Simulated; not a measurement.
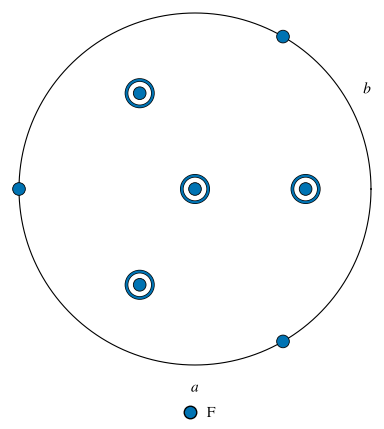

Crystal: SrThF6, the input geometry of an electronic-structure calculation (not necessarily at equilibrium). Directions from one thorium atom at (1/3, 2/3, 1/2) to its bonded neighbours, in stereographic projection down c (filled: above the plane of the page or in it, open: below). All values are computed from the atomic coordinates in the standard setting (tolerance 0.002 Å).

Neighbours are counted up to 3.19 Å for F; other elements are left out.

```cif
data_structure
_symmetry_space_group_name_H-M 'P 1'
_symmetry_Int_Tables_number 1
_cell_length_a 4.3117
_cell_length_b 4.3117
_cell_length_c 7.7657
_cell_angle_alpha 90.000
_cell_angle_beta 90.000
_cell_angle_gamma 120.000
_cell_volume 125.03
loop_
_atom_site_label
_atom_site_type_symbol
_atom_site_fract_x
_atom_site_fract_y
_atom_site_fract_z
_atom_site_occupancy
F1 F 0.00000 0.00000 0.00000 1
F2 F 0.00000 0.00000 0.50000 1
F3 F 0.66667 0.33333 0.34569 1
F4 F 0.33333 0.66667 0.79367 1
F5 F 0.33333 0.66667 0.20633 1
F6 F 0.66667 0.33333 0.65431 1
Sr1 Sr 0.66667 0.33333 0.00000 1
Th1 Th 0.33333 0.66667 0.50000 1
```

How many neighbours are there, and at what angles?

Answer. 11: 2 F at 2.28 Å, 3 F at 2.49 Å, 6 F at 2.76 Å. Angles between bonds: 51° (3×), 63° (12×), 64° (6×), 90° (6×), 103° (6×), 116° (6×), 120° (3×), 126° (6×), 154° (6×), 180° (1×).

What is the site's symmetry in the crystal?

Answer. Point group -6m2 (D3h), order 12: one −6 axis, three twofold axes, four mirror planes. In P-6m2 (No. 187) this is Wyckoff position 1d.

The PBE single point behind this (8 atoms in its input) needed 3.3 s on 8 threads of Arm Neoverse N1. The command was `dft run input.yaml --threads 8 --pin off --max-ram 12288MiB --backend cpu --events-out ev --progress --plain --runs-dir out`. The host was shared with other jobs. The program was a development build.
